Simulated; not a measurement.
# Sb_Li (site 1) in Li5SbO5 (C2/m), charge +3

How does the lattice of Li5SbO5 (C2/m) respond to Sb_Li (site 1) at charge +3, and which states lie at the filling edge? The model is a cell of 88 host atoms with 1 Li taken out and 1 Sb put in.

Method: plane-wave PAW DFT, PBEsol; relaxation and single points of a defect supercell at fixed charge in a uniform background.

### 1. The starting structure

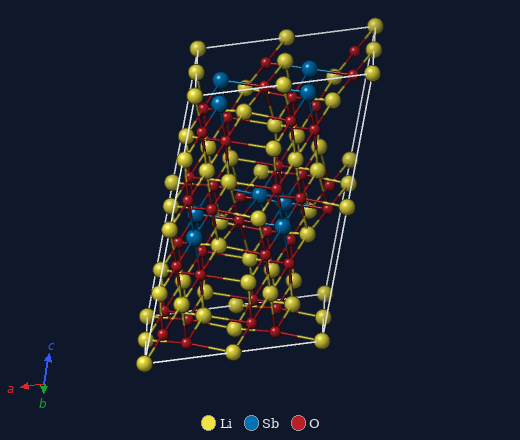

The starting structure, seen from a free direction (lithium yellow, antimony blue, oxygen red). Bonds to atoms that aren't drawn are left out. Some periodic images of atoms are drawn too.

The cell holds 88 atoms: 39 Li, 9 Sb and 40 O. Cell: a = 10.478 Å, b = 10.478 Å, c = 11.601 Å, α = 107.4°, β = 107.4°, γ = 45.2°. It derives from Li5SbO5 (space group C2/m). Nearest the centre at fractional (0.656, 0.656, 0.570): Sb81 at 0.00 Å, O73 at 2.00 Å, O66 at 2.05 Å, O44 at 2.05 Å, O87 at 2.07 Å, O85 at 2.22 Å, Li47 at 2.62 Å, Li25 at 2.62 Å. The cell carries charge +3.

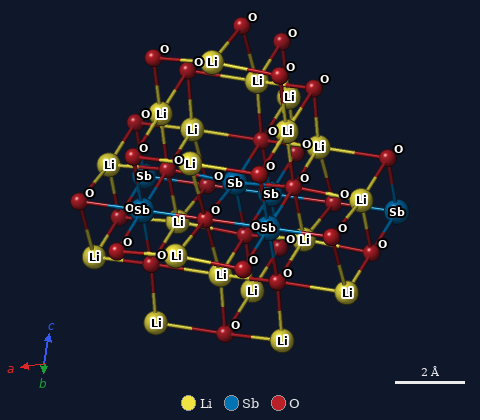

The atoms within 5 Å of the centre.

Known beforehand: the electronic dielectric constant, (3.28, 3.42, 3.24), and the static one, principal values (10.17, 11.71, 14.19), from a response run on this crystal (DFPT, PBEsol) at that run's own cell.

The cell's shortest repeat is 8.1 Å.

The total moment is held at 1 μB.

### 2. Geometry, PBEsol

Each atom starts 0.05 Å or so off its site in a random direction: a symmetric start keeps its symmetry, and would miss off-centre moves and Jahn–Teller distortions. Forces are taken at one point at (¼, ¼, ¼). The cell holds 3 electrons fewer than the neutral one, with a uniform background that keeps it neutral on the whole. The electron count is odd, so at least one spin is unpaired; this run locks the moment at 1 μB.

qp3_M1.relax/input.yaml

```yaml
crystal:
  lattice:
    - [9.67252098, -4.02857631, -0.00426999]
    - [9.67252098, 4.02857631, -0.00426999]
    - [-3.76185093, 0.0, 10.97365032]
  atoms:
    - { symbol: Li, position: [0.14416166, 0.14416166, 0.32854629] }
    - { symbol: Li, position: [0.0, 0.0, 0.25] }
    - { symbol: Li, position: [0.34427385, 0.34427385, 0.43001391] }
    - { symbol: Li, position: [0.15572615, 0.15572615, 0.06998609] }
    - { symbol: Li, position: [0.35583834, 0.35583834, 0.17145371] }
    - { symbol: Sb, position: [0.0, 0.0, 0.0] }
    - { symbol: O, position: [0.07251339, 0.07251339, 0.41288109] }
    - { symbol: O, position: [0.25, 0.25, 0.0] }
    - { symbol: O, position: [0.42104472, 0.42104472, 0.34073076] }
    - { symbol: O, position: [0.07895528, 0.07895528, 0.15926924] }
    - { symbol: O, position: [0.42748661, 0.42748661, 0.08711891] }
    - { symbol: Li, position: [0.14416166, 0.14416166, 0.82854629] }
    - { symbol: Li, position: [0.0, 0.0, 0.75] }
    - { symbol: Li, position: [0.34427385, 0.34427385, 0.93001391] }
    - { symbol: Li, position: [0.15572615, 0.15572615, 0.56998609] }
    - { symbol: Li, position: [0.35583834, 0.35583834, 0.67145371] }
    - { symbol: Sb, position: [0.0, 0.0, 0.5] }
    - { symbol: O, position: [0.07251339, 0.07251339, 0.91288109] }
    - { symbol: O, position: [0.25, 0.25, 0.5] }
    - { symbol: O, position: [0.42104472, 0.42104472, 0.84073076] }
    - { symbol: O, position: [0.07895528, 0.07895528, 0.65926924] }
    - { symbol: O, position: [0.42748661, 0.42748661, 0.58711891] }
    - { symbol: Li, position: [0.14416166, 0.64416166, 0.32854629] }
    - { symbol: Li, position: [0.0, 0.5, 0.25] }
    - { symbol: Li, position: [0.34427385, 0.84427385, 0.43001391] }
    - { symbol: Li, position: [0.15572615, 0.65572615, 0.06998609] }
    - { symbol: Li, position: [0.35583834, 0.85583834, 0.17145371] }
    - { symbol: Sb, position: [0.0, 0.5, 0.0] }
    - { symbol: O, position: [0.07251339, 0.57251339, 0.41288109] }
    - { symbol: O, position: [0.25, 0.75, 0.0] }
    - { symbol: O, position: [0.42104472, 0.92104472, 0.34073076] }
    - { symbol: O, position: [0.07895528, 0.57895528, 0.15926924] }
    - { symbol: O, position: [0.42748661, 0.92748661, 0.08711891] }
    - { symbol: Li, position: [0.14416166, 0.64416166, 0.82854629] }
    - { symbol: Li, position: [0.0, 0.5, 0.75] }
    - { symbol: Li, position: [0.34427385, 0.84427385, 0.93001391] }
    - { symbol: Li, position: [0.15572615, 0.65572615, 0.56998609] }
    - { symbol: Li, position: [0.35583834, 0.85583834, 0.67145371] }
    - { symbol: Sb, position: [0.0, 0.5, 0.5] }
    - { symbol: O, position: [0.07251339, 0.57251339, 0.91288109] }
    - { symbol: O, position: [0.25, 0.75, 0.5] }
    - { symbol: O, position: [0.42104472, 0.92104472, 0.84073076] }
    - { symbol: O, position: [0.07895528, 0.57895528, 0.65926924] }
    - { symbol: O, position: [0.42748661, 0.92748661, 0.58711891] }
    - { symbol: Li, position: [0.64416166, 0.14416166, 0.32854629] }
    - { symbol: Li, position: [0.5, 0.0, 0.25] }
    - { symbol: Li, position: [0.84427385, 0.34427385, 0.43001391] }
    - { symbol: Li, position: [0.65572615, 0.15572615, 0.06998609] }
    - { symbol: Li, position: [0.85583834, 0.35583834, 0.17145371] }
    - { symbol: Sb, position: [0.5, 0.0, 0.0] }
    - { symbol: O, position: [0.57251339, 0.07251339, 0.41288109] }
    - { symbol: O, position: [0.75, 0.25, 0.0] }
    - { symbol: O, position: [0.92104472, 0.42104472, 0.34073076] }
    - { symbol: O, position: [0.57895528, 0.07895528, 0.15926924] }
    - { symbol: O, position: [0.92748661, 0.42748661, 0.08711891] }
    - { symbol: Li, position: [0.64416166, 0.14416166, 0.82854629] }
    - { symbol: Li, position: [0.5, 0.0, 0.75] }
    - { symbol: Li, position: [0.84427385, 0.34427385, 0.93001391] }
    - { symbol: Li, position: [0.65572615, 0.15572615, 0.56998609] }
    - { symbol: Li, position: [0.85583834, 0.35583834, 0.67145371] }
    - { symbol: Sb, position: [0.5, 0.0, 0.5] }
    - { symbol: O, position: [0.57251339, 0.07251339, 0.91288109] }
    - { symbol: O, position: [0.75, 0.25, 0.5] }
    - { symbol: O, position: [0.92104472, 0.42104472, 0.84073076] }
    - { symbol: O, position: [0.57895528, 0.07895528, 0.65926924] }
    - { symbol: O, position: [0.92748661, 0.42748661, 0.58711891] }
    - { symbol: Li, position: [0.64416166, 0.64416166, 0.32854629] }
    - { symbol: Li, position: [0.5, 0.5, 0.25] }
    - { symbol: Li, position: [0.84427385, 0.84427385, 0.43001391] }
    - { symbol: Li, position: [0.65572615, 0.65572615, 0.06998609] }
    - { symbol: Li, position: [0.85583834, 0.85583834, 0.17145371] }
    - { symbol: Sb, position: [0.5, 0.5, 0.0] }
    - { symbol: O, position: [0.57251339, 0.57251339, 0.41288109] }
    - { symbol: O, position: [0.75, 0.75, 0.0] }
    - { symbol: O, position: [0.92104472, 0.92104472, 0.34073076] }
    - { symbol: O, position: [0.57895528, 0.57895528, 0.15926924] }
    - { symbol: O, position: [0.92748661, 0.92748661, 0.08711891] }
    - { symbol: Li, position: [0.64416166, 0.64416166, 0.82854629] }
    - { symbol: Li, position: [0.5, 0.5, 0.75] }
    - { symbol: Li, position: [0.84427385, 0.84427385, 0.93001391] }
    - { symbol: Sb, position: [0.65572615, 0.65572615, 0.56998609] }
    - { symbol: Li, position: [0.85583834, 0.85583834, 0.67145371] }
    - { symbol: Sb, position: [0.5, 0.5, 0.5] }
    - { symbol: O, position: [0.57251339, 0.57251339, 0.91288109] }
    - { symbol: O, position: [0.75, 0.75, 0.5] }
    - { symbol: O, position: [0.92104472, 0.92104472, 0.84073076] }
    - { symbol: O, position: [0.57895528, 0.57895528, 0.65926924] }
    - { symbol: O, position: [0.92748661, 0.92748661, 0.58711891] }
  host:
    repeats: [2, 2, 2]
    atoms:
      - { symbol: Li, position: [0.28832333, 0.28832333, 0.65709259] }
      - { symbol: Li, position: [0.0, 0.0, 0.5] }
      # ... 9 more atoms of the perfect host
total_charge: 3
basis:
  ecutwfc: 420
  xc_grid: 2
hamiltonian:
  xc: pbesol
kpoints:
  mp_grid: { grid: [1, 1, 1], shift: [0.25, 0.25, 0.25] }
magnetization:
  spin_polarized: true
  initial_magnetization: 1
  spin_locking: { lock_magnetization: hard }
scf:
  occupations: { method: fixed }
  max_iter: 80
output:
  forces: true
  charged_corrections:
    epsilon: [3.28, 3.42, 3.24]
    static_epsilon: [[14.06, 0.0, 0.71], [0.0, 11.71, 0.0], [0.71, 0.0, 10.3]]
    defect_position: [0.655726, 0.655726, 0.569986]
relax:
  f_tol: 0.02
  max_steps: 80
  random_displacement: { amplitude: 0.05, seed: 3039 }
checkpoint:
  write: "../qp3_M1.relax.run"
  compress: false
  write_wavefunctions: true
  write_every: 100000
```

Started as:

```
dft run input.yaml --threads 4 --pin off --max-ram 7536MiB --backend cpu --events-out ev --progress --plain --runs-dir out
```

Numbers of over 12 decimals in the logs are rounded to 6 here.

The log of the run:

```text
[... repeated set-up lines and file paths are left out, and long positions are rounded to six places ...]
Engine: dft, aarch64-unknown-linux-gnu
Pseudopotentials: kind: paw
Pseudopotential: Li, paw, valence charge 3, recommended cutoff 420 eV (normal), Li.paw
Pseudopotential: Sb, paw, valence charge 15, recommended cutoff 420 eV (normal), Sb.paw
Pseudopotential: O, paw, valence charge 6, recommended cutoff 420 eV (normal), O.paw
Functional definition: PBEsol
  exchange = pbesol_x
  correlation = pbesol_c
Crystal: 88 atoms, lattice volume = 855.080 Å³
Basis set: ecut = 420 eV, 16739 PW (Γ), exchange–correlation on 144×144×160 points (8 copies of the dense FFT grid, shifted against one another)
Bands: 333, of which v1, the nominal top of the filled ones, is band 245 counted from 1 (244 counted from 0)
Symmetry: 1 space group operations
k-points: 1
Non-local potential: Li, projectors of the file, l = 0: 3, l = 1: 2, l = 2: 1
Non-local potential: Sb, projectors of the file, l = 0: 2, l = 1: 2, l = 2: 2, l = 3: 2
Non-local potential: O, projectors of the file, l = 0: 2, l = 1: 2, l = 2: 1
PAW form: soft (Blöchl's): semilocal exchange-correlation on the pseudo side does not see the compensation charge
PAW frozen core: Sb, regenerated for the run's functional, and the local potential with it (the file was generated under x = pbe(κ = 0.804, μ = 0.219515), c = pbe(β = 0.066725))
PAW frozen core: O, regenerated for the run's functional, and the local potential with it (the file was generated under x = pbe(κ = 0.804, μ = 0.219515), c = pbe(β = 0.066725))
PAW one-centre angular grid: Li, 110 points (default); XC on 64 Gauss nodes
PAW one-centre angular grid: Sb, 590 points (default); XC on 64 Gauss nodes
PAW one-centre angular grid: O, 110 points (default); XC on 64 Gauss nodes
Initial density: superposition of atomic densities (chi_scale 0.1, normalization cell, long waves kept (reshape's long-wave potential 0.18 eV rms))
Starting moments: Σ|m| = 1 μB on 88 of 88 sites
Initial wavefunctions: pseudopotential atomic-orbital guess
Functional: x = pbesol(κ = 0.804, μ = 0.123457), c = pbesol(β = 0.046)
SCF iter   1: F=—  HF=-88123.946444 eV  |F-HF|=—  |Δ(HF+E_count)|=         —  Δρ=4.42e-2 (↑4.23e-2 ↓4.42e-2)  dr2=6.85e1  dr2_m=1.63e-1  M=1.000 μB ∫|m|=1.043 μB  β_m=0.30  ethr=3.10e-3  ⟨swp⟩=4.0  Hψ=2110  notcnv=0  defer=168
preconditioner: auto → Resta (q_TF=auto, 2.486 Å⁻¹)  ε∞=3.1  [insulator: Δε(μ)=1.340 eV  Ē_g=15.651 eV  n_scr=214 (ndim 8)  ℏωp=22.8 eV  f_vac=0.000  ε∞_Penn≈3.1]
spin=Collinear: Resta preconditioning applied to the charge; magnetization (m = ρ↑ − ρ↓) channel mixes plain (no charge-response kernel on spin).
SCF iter   2: F=—  HF=-88110.330282 eV  |F-HF|=—  |Δ(HF+E_count)|=    1.36e1  Δρ=2.82e-2 (↑2.69e-2 ↓2.82e-2)  dr2=2.55e1  dr2_m=8.99e-2  M=1.000 μB ∫|m|=1.047 μB  β_m=0.50  ethr=3.10e-3  ⟨swp⟩=2.0  Hψ=854  notcnv=0  defer=168
[...]
SCF iter   7: F=—  HF=-88102.657103 eV  |F-HF|=—  |Δ(HF+E_count)|=   1.61e-3  Δρ=6.18e-3 (↑1.10e-3 ↓6.18e-3)  dr2=9.24e-1  dr2_m=7.37e-2  M=1.000 μB ∫|m|=1.156 μB  β_m=0.59  ethr=1.43e-4  ⟨swp⟩=2.0  Hψ=800  notcnv=0  defer=173
SCF iter   8: F=—  HF=-88102.623456 eV  |F-HF|=—  |Δ(HF+E_count)|=   3.36e-2  Δρ=3.28e-3 (↑8.67e-4 ↓3.28e-3)  dr2=2.16e-1  dr2_m=1.75e-2  M=1.000 μB ∫|m|=1.126 μB  β_m=0.60  ethr=1.43e-4  ⟨swp⟩=2.0  Hψ=510  notcnv=0  defer=173
SCF iter   9: F=—  HF=-88102.677158 eV  |F-HF|=—  |Δ(HF+E_count)|=   5.37e-2  Δρ=8.82e-3 (↑5.94e-4 ↓8.82e-3)  dr2=1.29e0  dr2_m=1.51e-1  M=1.000 μB ∫|m|=1.183 μB  β_m=0.46  ethr=4.41e-5  ⟨swp⟩=2.0  Hψ=831  notcnv=0  defer=173  recentre
SCF iter  10: F=—  HF=-88102.637109 eV  |F-HF|=—  |Δ(HF+E_count)|=   4.00e-2  Δρ=5.48e-3 (↑4.52e-4 ↓5.48e-3)  dr2=5.18e-1  dr2_m=6.03e-2  M=1.000 μB ∫|m|=1.129 μB  β_m=0.55  ethr=4.41e-5  ⟨swp⟩=2.0  Hψ=521  notcnv=0  defer=170
[...]
SCF iter  71: F=—  HF=-88102.625755 eV  |F-HF|=—  |Δ(HF+E_count)|=   2.55e-6  Δρ=6.84e-4 (↑4.08e-6 ↓6.84e-4)  dr2=7.80e-3  dr2_m=9.18e-4  M=1.000 μB ∫|m|=1.115 μB  β_m=0.00  ethr=5.77e-7  ⟨swp⟩=1.0  Hψ=500  notcnv=0  defer=166
SCF iter  72: F=—  HF=-88102.625753 eV  |F-HF|=—  |Δ(HF+E_count)|=   1.95e-6  Δρ=6.51e-4 (↑4.31e-6 ↓6.51e-4)  dr2=7.16e-3  dr2_m=8.32e-4  M=1.000 μB ∫|m|=1.115 μB  β_m=0.00  ethr=5.77e-7  ⟨swp⟩=1.0  Hψ=500  notcnv=0  defer=166
SCF iter  73: F=—  HF=-88102.625762 eV  |F-HF|=—  |Δ(HF+E_count)|=   8.94e-6  Δρ=3.89e-3 (↑1.51e-5 ↓3.89e-3)  dr2=2.30e-1  dr2_m=2.97e-2  M=1.000 μB ∫|m|=1.122 μB  β_m=0.00  ethr=5.77e-7  ⟨swp⟩=1.0  Hψ=500  notcnv=0  defer=166  recentre
SCF iter  74: F=—  HF=-88102.625782 eV  |F-HF|=—  |Δ(HF+E_count)|=   2.03e-5  Δρ=8.57e-4 (↑8.76e-6 ↓8.57e-4)  dr2=1.20e-2  dr2_m=1.43e-3  M=1.000 μB ∫|m|=1.116 μB  β_m=0.00  ethr=5.77e-7  ⟨swp⟩=1.0  Hψ=500  notcnv=0  defer=166
SCF iter  75: F=—  HF=-88102.625761 eV  |F-HF|=—  |Δ(HF+E_count)|=   2.12e-5  Δρ=7.43e-4 (↑4.95e-6 ↓7.43e-4)  dr2=9.02e-3  dr2_m=1.08e-3  M=1.000 μB ∫|m|=1.115 μB  β_m=0.03  ethr=5.77e-7  ⟨swp⟩=1.0  Hψ=500  notcnv=0  defer=166
SCF iter  76: F=—  HF=-88102.625781 eV  |F-HF|=—  |Δ(HF+E_count)|=   2.00e-5  Δρ=8.92e-4 (↑5.95e-6 ↓8.92e-4)  dr2=1.28e-2  dr2_m=1.55e-3  M=1.000 μB ∫|m|=1.116 μB  β_m=0.08  ethr=5.77e-7  ⟨swp⟩=1.0  Hψ=500  notcnv=0  defer=166
SCF iter  77: F=—  HF=-88102.625767 eV  |F-HF|=—  |Δ(HF+E_count)|=   1.42e-5  Δρ=8.72e-4 (↑3.29e-6 ↓8.72e-4)  dr2=1.17e-2  dr2_m=1.49e-3  M=1.000 μB ∫|m|=1.115 μB  β_m=0.09  ethr=5.77e-7  ⟨swp⟩=1.0  Hψ=500  notcnv=0  defer=166
SCF iter  78: F=—  HF=-88102.625750 eV  |F-HF|=—  |Δ(HF+E_count)|=   1.70e-5  Δρ=6.74e-4 (↑3.98e-6 ↓6.74e-4)  dr2=7.33e-3  dr2_m=8.91e-4  M=1.000 μB ∫|m|=1.115 μB  β_m=0.11  ethr=5.77e-7  ⟨swp⟩=1.0  Hψ=1174  notcnv=0
SCF iter  79: F=—  HF=-88102.625751 eV  |F-HF|=—  |Δ(HF+E_count)|=   1.73e-6  Δρ=7.00e-4 (↑3.35e-6 ↓7.00e-4)  dr2=7.86e-3  dr2_m=9.60e-4  M=1.000 μB ∫|m|=1.115 μB  β_m=0.56  ethr=5.77e-7  ⟨swp⟩=1.0  Hψ=1174  notcnv=0
SCF iter  80: F=—  HF=-88102.625748 eV  |F-HF|=—  |Δ(HF+E_count)|=   2.95e-6  Δρ=6.08e-4 (↑1.46e-6 ↓6.08e-4)  dr2=6.14e-3  dr2_m=7.23e-4  M=1.000 μB ∫|m|=1.115 μB  β_m=0.22  ethr=5.77e-7  ⟨swp⟩=1.0  Hψ=1174  notcnv=0
Error: did not converge after 80 iterations: dr2 = 6.14e-3 (threshold 1.00e-5), under the density mixer `msr1`, which `scf.mixing.algorithm: auto` chose by the deck's other keys (a typed `msr1` with `scf.mixing.negative_modes: turned` turns such directions [...]
```

Run time: 3.1 min. Hardware: 4 threads of Arm Neoverse V1, shared host; peak memory 2.7 GiB.

The column dr2 measures how far the density is from self-consistency, as an energy; F and HF (Harris–Foulkes) agree once it is small.

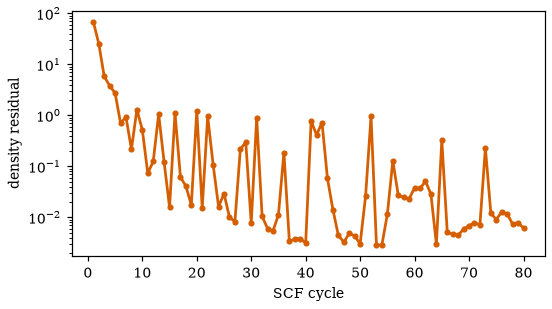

Residual by cycle in this run.

No converged result was reached; the numbers in the log don't describe the system.

After 80 cycles the residual stands at 0.0061, against 0.77 at cycle 41 and a least value of 0.0028. The cap of 80 cycles in the input ended the loop.

The program's message: “Error: did not converge after 80 iterations: dr2 = 6.14e-3 (threshold 1.00e-5), under the density mixer `msr1`, which `scf.mixing.algorithm: auto` chose by the deck's other keys (a typed `msr1` with ` …”

(Continued in part 2 of 3.)

[Logs are printed without paths, hosts, clocks, repeated set-up lines and the standing remarks that a program may print on its own settings, such as how far it seeks lower states.]

[Hosts, paths, dates, database ids (printed as entryN), source tags and the programs' standing remarks are cut or masked in the printed files.]

[A defect's name tells the site on which it was built; relaxed atoms can leave that site.]

[For some hosts the program warned that the k-mesh of the response run may be too coarse for force constants and the static dielectric constant; such warnings are not shown here.]
